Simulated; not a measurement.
# Br_O in MgO (Fm-3m), charge 0, part 2 of 2

How does the lattice of MgO (Fm-3m) respond to Br_O at charge 0, and which states lie at the filling edge? The model is a cell of 54 host atoms with 1 O taken out and 1 Br put in.

Plane-wave PAW DFT, r2SCAN; relaxation and single points of a defect supercell.

So far: The structure; Geometry, r2SCAN.

### 2. Geometry, r2SCAN (continued)

Level of this step: plane-wave PAW DFT, r2SCAN; relaxation of all atoms of a defect supercell; PAW set soft_1.

The steps of the relaxation:

| step | energy less that of the first step (eV) | largest force component (eV/Å) |
| --- | --- | --- |
| 1 | 0.0000 | 8.6520 |
| 2 | -4.3773 | 2.3616 |
| 3 | -5.3226 | 0.3044 |
| 4 | -5.3391 | 0.0290 |
| 5 | -5.3396 | 0.0041 |

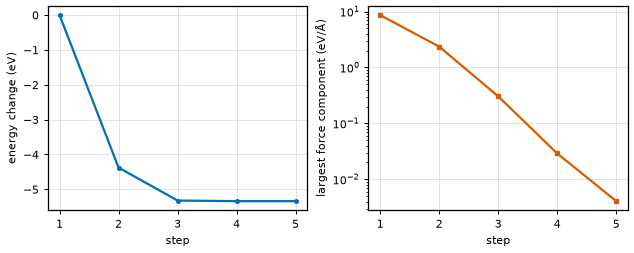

Energy and largest force along the relaxation.

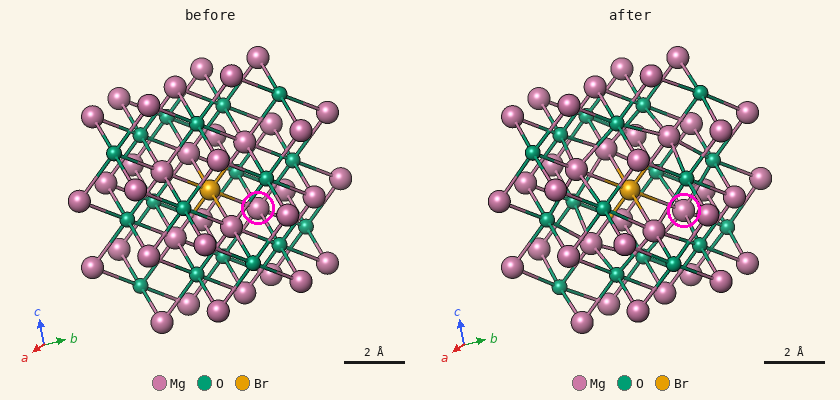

Before and after: the atoms that start within 5 Å of the centre. Mg33, which moves most, is ringed if it is among them.

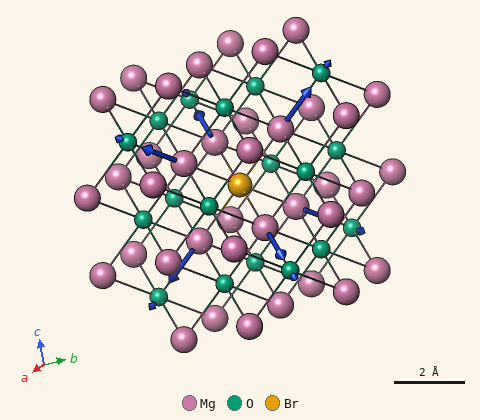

Displacements in the relaxation from the typed sites near the centre, exaggerated, the mean shift taken out; the longest in the cell stands for 0.25 Å.

The atoms that moved most (Å, from the sites as typed, ahead of the random displacement, the mean shift of all atoms taken out):

| atom | dx | dy | dz | length |
| --- | --- | --- | --- | --- |
| Mg33 | 0.000 | -0.248 | 0.000 | 0.248 |
| Mg45 | -0.248 | 0.000 | 0.000 | 0.248 |
| Mg51 | 0.000 | 0.000 | 0.248 | 0.248 |
| Mg29 | 0.000 | 0.000 | -0.248 | 0.248 |
| Mg35 | 0.248 | 0.000 | 0.000 | 0.248 |
| Mg47 | 0.000 | 0.248 | 0.000 | 0.248 |
| O14 | 0.000 | -0.056 | 0.000 | 0.056 |
| O38 | -0.056 | 0.000 | 0.000 | 0.056 |

The largest force component ends at 0.0041 eV/Å, within the tolerance of 0.02 eV/Å. The energy fell by 5.34 eV, counted from the randomly displaced start.

Neighbours of Br28 at the end:

| atom | distance (Å) |
| --- | --- |
| Mg45 | 2.352 |
| Mg33 | 2.352 |
| Mg51 | 2.352 |
| Mg29 | 2.352 |
| Mg47 | 2.352 |
| Mg35 | 2.352 |
| O26 | 2.986 |
| O10 | 2.986 |
| O22 | 2.986 |
| O46 | 2.986 |
| O34 | 2.986 |
| O32 | 2.986 |
| O44 | 2.986 |
| O30 | 2.986 |
| O40 | 2.986 |
| O16 | 2.986 |

### 3. Levels and charges at this geometry

The relaxed structure is kept and the sampling changed to a 2×2×2 shifted mesh. This run also reports how far each state near the gap is spread, and the spin density at the nuclei.

The sampling is now a 2×2×2 shifted mesh.

q0_M1.point/input.yaml

```yaml
crystal:
  checkpoint: "../q0_M1.relax.run"
  host: checkpoint
basis:
  ecutwfc: 500
  xc_grid: 2
hamiltonian:
  xc: r2scan
  pseudopotentials: { kind: paw, paw: { folder: soft_1 } }
kpoints:
  mp_grid: { grid: [2, 2, 2], shift: [0.5, 0.5, 0.5] }
magnetization:
  spin_polarized: true
  initial_magnetization: 1
  spin_locking: { lock_magnetization: hard }
scf:
  occupations: { method: fermi_dirac, width: 0.01 }
  max_iter: 80
output:
  forces: true
  eigenvalues: true
  charged_corrections:
    epsilon: 3.24
    static_epsilon: 10.37
    defect_position: [0.5, 0.5, 0.5]
  eigenstates: { localisation: true }
  populations: true
  efg: {}
checkpoint:
  read: "../q0_M1.relax.run"
  write: "../q0_M1.point.run"
  compress: false
  write_wavefunctions: false
  write_every: 100000
```

Launch:

```bash
> dft run input.yaml --threads 4 --pin off --max-ram 7536MiB --backend cpu --events-out ev --progress --plain --runs-dir out
```

Numbers of over 12 decimals in the logs are rounded to 6 here.

The log of the run:

```text
[...]
Warning: at least one further symmetry operation maps every atom of the structure, as the run holds it, onto an atom to within 2.46e-5 (fractional), and is not used: no operation is sought that the atoms, as the run holds them, miss by more than 2.00e-5, [...]
[...]
crystal.checkpoint: the structure is that of <dir>, a `relax` run, at its step 5: its result, under r2scan at a charge of 0 e; 54 atoms read, 0 with a starting moment; crystal.structure_sha256 for this input is
[...]
Crystal: 54 atoms, lattice volume = 502.776 Å³
Basis set: ecut = 500 eV, 12675 PW (Γ), exchange–correlation on 144×144×144 points (8 copies of the dense FFT grid, shifted against one another)
Bands: 271, of which v1, the nominal top of the filled ones, is band 217 counted from 1 (216 counted from 0)
Symmetry: 1 space group operations
[...]
k-points: 4 of 8 (time reversal used)
[...]
Stability of the state it starts from, as read at its close in the collinear treatment: not read, because the mixer in use, unlike msr1, does not test its closes by its own steps (another_mixer); its run was given moments
Starting moments: Σ|m| = 1 μB on 54 of 54 sites; this step starts from the density that it was given
[...]
SCF iter   9: F=-69670.105659 eV  HF=-69670.105659 eV  |F-HF|=2.34e-9  |Δ(HF+E_count)|=   6.65e-9  Δρ=1.02e-6 (↑1.02e-6 ↓9.58e-7)  dr2=1.06e-8  dr2_τ=3.84e-10  dr2_m=9.63e-11  M=1.000 μB ∫|m|=1.015 μB  ethr=1.40e-11  ⟨swp⟩=3.0  Hψ=4647  notcnv=0
SCF 1 converged in 9 iterations: F = -69670.105659 eV  dr2 = 1.06e-8
[...]
this state was not tested for a lower state beside it, because the mixer in use, unlike msr1, does not test its closes by its own steps (another_mixer; see scf.mixing.algorithm and scf.lower_state_search)
SCF converged after 9 iterations
Magnetization: 1.0000 μB (217.0000 up, 216.0000 down)
Absolute magnetization: 1.0155 μB (∫|ρ↑−ρ↓|, with the PAW one-centre terms)
[...]
Per-site moments (μB) at R_I (Å): [(0.00345588, 0.844792), (0.012288, 0.866022), (0.00575948, 0.861739), [... 51 left out ...]
Free energy (F): -69670.105659 eV
[...]
Internal energy: -69670.105659 eV  (E = F + TS)
E sigma→0 (E₀):  -69670.105659 eV
Fermi energy:    14.714797 (↑ 15.444288, ↓ 11.182278) eV
[...]
--- Forces (eV/Å), atoms counted from 1 ---
  atom   1  Mg     0.00032955     0.00045432    -0.00012400
  atom   2  O     -0.00049278    -0.00024365    -0.00081710
  [... 7 atoms left out ...]
  atom  10  O      0.00584739    -0.00560788    -0.00552059
  [... 11 atoms left out ...]
  atom  22  O     -0.00561594     0.00584068    -0.00545500
  [... 3 atoms left out ...]
  atom  26  O     -0.00517941    -0.00513765     0.00625170
  [... 1 atom left out ...]
  atom  28  Br     0.00109341     0.00065260     0.00002902
  atom  29  Mg    -0.00166764    -0.00083112     0.01596108
  [... 3 atoms left out ...]
  atom  33  Mg    -0.00127614     0.01662716    -0.00130431
  [... 1 atom left out ...]
  atom  35  Mg    -0.01625239     0.00273629     0.00230384
  [... 9 atoms left out ...]
  atom  45  Mg     0.01668481    -0.00140243    -0.00169485
  [... 1 atom left out ...]
  atom  47  Mg     0.00209721    -0.01607837     0.00206210
  [... 3 atoms left out ...]
  atom  51  Mg     0.00254466     0.00228220    -0.01621232
  [... 3 atoms left out ...]
  max |Σ_I F_I| component: 2.72e-2 eV/Å
--- PAW observables at the nuclei: V_zz in 10²¹ V/m², potentials from the cell's mean, atoms counted from 1 ---
  [... 18 lines on atoms farther from the defect left out ...]
  atom  10  O  V_zz =    +1.287357   η = 0.6688   by run symmetry: allowed
            electrostatic potential = -624.864862 V   contact ρ = 2154.074810 e/Å³   contact ρ_s (e/Å³): all electrons +0.827698, valence +0.804450
  [... 22 lines on atoms farther from the defect left out ...]
  atom  22  O  V_zz =    +1.287644   η = 0.6686   by run symmetry: allowed
[...]
atom  26  O  V_zz =    +1.288041   η = 0.6691   by run symmetry: allowed
[...]
atom  28  Br V_zz =    +0.219271   η = 0.0130   by run symmetry: allowed
[...]
atom  29  Mg V_zz =    -1.038651   η = 0.0177   by run symmetry: allowed
[...]
atom  33  Mg V_zz =    -1.040835   η = 0.0174   by run symmetry: allowed
[...]
atom  35  Mg V_zz =    -1.038206   η = 0.0175   by run symmetry: allowed
[...]
atom  45  Mg V_zz =    -1.040797   η = 0.0174   by run symmetry: allowed
[...]
atom  47  Mg V_zz =    -1.037709   η = 0.0174   by run symmetry: allowed
[...]
atom  51  Mg V_zz =    -1.039608   η = 0.0177   by run symmetry: allowed
[...]
--- Band table (eV; the first three rows and the last of 8) ---
[...]
[... further k-points left out ...]
--- Löwdin populations: 54 sites ---
  site symbol       q [e]    m [muB]
     0     Mg      8.4338     0.0156
     1      O      7.4316     0.0158
  [... 7 atoms left out ...]
     9      O      7.4320     0.0144
  [... 11 atoms left out ...]
    21      O      7.4320     0.0143
  [... 3 atoms left out ...]
    25      O      7.4320     0.0144
  [... 1 atom left out ...]
    27     Br      7.6116     0.0155
    28     Mg      8.4574     0.0174
  [... 3 atoms left out ...]
    32     Mg      8.4574     0.0174
  [... 1 atom left out ...]
    34     Mg      8.4574     0.0174
  [... 9 atoms left out ...]
    44     Mg      8.4574     0.0174
  [... 1 atom left out ...]
    46     Mg      8.4574     0.0174
  [... 3 atoms left out ...]
    50     Mg      8.4574     0.0174
  [... 3 atoms left out ...]
  spilling = 0.008669 (of n_electrons = 433.000000)
```

Elapsed: 2.7 min, on 4 threads of Arm Neoverse V1, shared host; peak memory 3.9 GiB.

Reading the cycles: dr2 is the Hartree energy of the density residual (eV), the measure of convergence; HF is the Harris–Foulkes estimate of the energy, which meets the free energy F at convergence.

Under r2SCAN at a 2×2×2 shifted mesh the largest force component on this structure is 0.02 eV/Å.

States next to the filling edge at the first k-point, on the run's own zero (eigenstates.tsv). The participation number counts the atoms that a state is spread over, of 54; bands count from 0.

| spin | band | energy (eV) | occupation | participation | largest share on | share |
| --- | --- | --- | --- | --- | --- | --- |
| down | 210 | 7.561 | 1.00 | 23.5 | O22 | 0.08 |
| down | 211 | 7.665 | 1.00 | 22.1 | O22 | 0.07 |
| down | 212 | 7.735 | 1.00 | 27.1 | O8 | 0.06 |
| down | 213 | 7.735 | 1.00 | 27.1 | O20 | 0.06 |
| down | 214 | 8.059 | 1.00 | 24.7 | O12 | 0.07 |
| down | 215 | 8.059 | 1.00 | 24.7 | O24 | 0.08 |
| down | 216 | 14.298 | 0.00 | 53.5 | O2 | 0.02 |
| down | 217 | 16.097 | 0.00 | 51.4 | Br28 | 0.04 |
| down | 218 | 16.566 | 0.00 | 32.9 | Br28 | 0.10 |
| down | 219 | 16.566 | 0.00 | 32.9 | Br28 | 0.10 |
| down | 220 | 16.573 | 0.00 | 43.9 | Br28 | 0.06 |
| up | 211 | 7.639 | 1.00 | 21.9 | O22 | 0.07 |
| up | 212 | 7.704 | 1.00 | 27.1 | O8 | 0.06 |
| up | 213 | 7.704 | 1.00 | 27.1 | O20 | 0.06 |
| up | 214 | 8.030 | 1.00 | 24.6 | O12 | 0.07 |
| up | 215 | 8.030 | 1.00 | 24.6 | O24 | 0.08 |
| up | 216 | 14.205 | 1.00 | 53.5 | O2 | 0.02 |
| up | 217 | 16.015 | 0.00 | 51.9 | Br28 | 0.03 |
| up | 218 | 16.493 | 0.00 | 44.6 | Br28 | 0.06 |
| up | 219 | 16.496 | 0.00 | 34.8 | Br28 | 0.09 |
| up | 220 | 16.497 | 0.00 | 34.8 | Br28 | 0.09 |
| up | 221 | 16.832 | 0.00 | 43.5 | O18 | 0.04 |

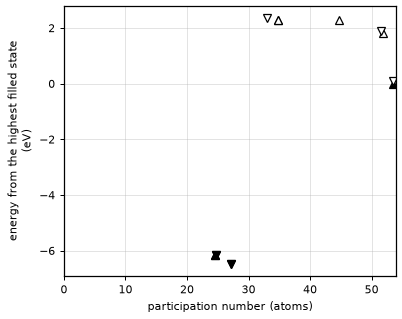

States next to the filling edge at the first k-point: energy against spread. Filled marks are occupied, open marks empty; triangles up and down are the spins.

Löwdin populations of the atoms near the centre, and their excess over far atoms of the same element, which can also hold differences between inequivalent host sites (the log counts sites from 0):

| atom | distance from the centre (Å) | electrons | excess |
| --- | --- | --- | --- |
| Br28 | 0.00 | 7.612 | - |
| Mg33 | 2.35 | 8.457 | 0.000 |
| Mg45 | 2.35 | 8.457 | 0.000 |
| Mg29 | 2.35 | 8.457 | 0.000 |
| Mg51 | 2.35 | 8.457 | 0.000 |
| Mg35 | 2.35 | 8.457 | 0.000 |
| Mg47 | 2.36 | 8.457 | 0.000 |
| O26 | 2.98 | 7.432 | -0.003 |

The atoms' spheres hold 0.45 of the 1 μB, none over 0.02 μB.

Isotropic hyperfine couplings from the contact spin densities (Fermi contact term with core polarisation, no dipolar part), the largest:

| atom | isotope | distance from the centre (Å) | contact spin density (e/Å³) | A (MHz) |
| --- | --- | --- | --- | --- |
| Br28 | 79Br | 0.00 | 1.77 | 294.4 |
| O54 | 17O | 5.15 | 0.977 | -87.7 |
| O2 | 17O | 5.15 | 0.977 | -87.7 |
| O48 | 17O | 5.15 | 0.958 | -86.1 |
| O52 | 17O | 5.15 | 0.958 | -86.1 |
| O36 | 17O | 5.15 | 0.958 | -86.1 |
| O8 | 17O | 5.15 | 0.958 | -86.1 |
| O4 | 17O | 5.15 | 0.958 | -86.0 |
| O20 | 17O | 5.15 | 0.958 | -86.0 |
| O14 | 17O | 4.26 | 0.953 | -85.6 |

### 4. Summary of results

- charge: 0
- total moment: 1.00 μB, locked in the input
- energy gained in the first finished relaxation of this state as set up: 5.34 eV, from the randomly displaced start
- largest displacement from the ideal sites: 0.25 Å
- neighbours of Br28: Mg 2.35, Mg 2.35, Mg 2.35, Mg 2.35, Mg 2.35, Mg 2.35 Å
- move of Br28 off its site: 0.00 Å
- states at the filling edge: highest filled above lowest empty

In words: At charge 0 the cell relaxes by 5.34 eV from its start (a figure that depends in part on that start) in its first finished relaxation; after the last one (r2SCAN) atoms stand up to 0.25 Å from the ideal sites. The energy fell by 5.340 eV from the randomly displaced start; against the sites as typed, Mg33 ends farthest off, by 0.25 Å, once the mean shift is taken out. Under r2SCAN at a 2×2×2 shifted mesh, the highest filled level lies above the lowest empty one, over k-points or spin channels, under a smearing of 0.01 eV. Under r2SCAN the spin or a carrier reads as spread out; as far as it is, those hyperfine couplings shrink as the cell grows and aren't those of a centre alone. What this leaves open: the images are only 8.9 Å apart; r2SCAN makes the gap too small and tends to spread out bound carriers.

[Logs are printed without paths, hosts, clocks, repeated set-up lines and the standing remarks that a program may print on its own settings, such as how far it seeks lower states.]

[Hosts, paths, dates, database ids (printed as entryN), source tags and the programs' standing remarks are cut or masked in the printed files.]

[A defect's name tells the site on which it was built; relaxed atoms can leave that site.]

[For some hosts the program warned that the k-mesh of the response run may be too coarse for force constants and the static dielectric constant; such warnings are not shown here.]
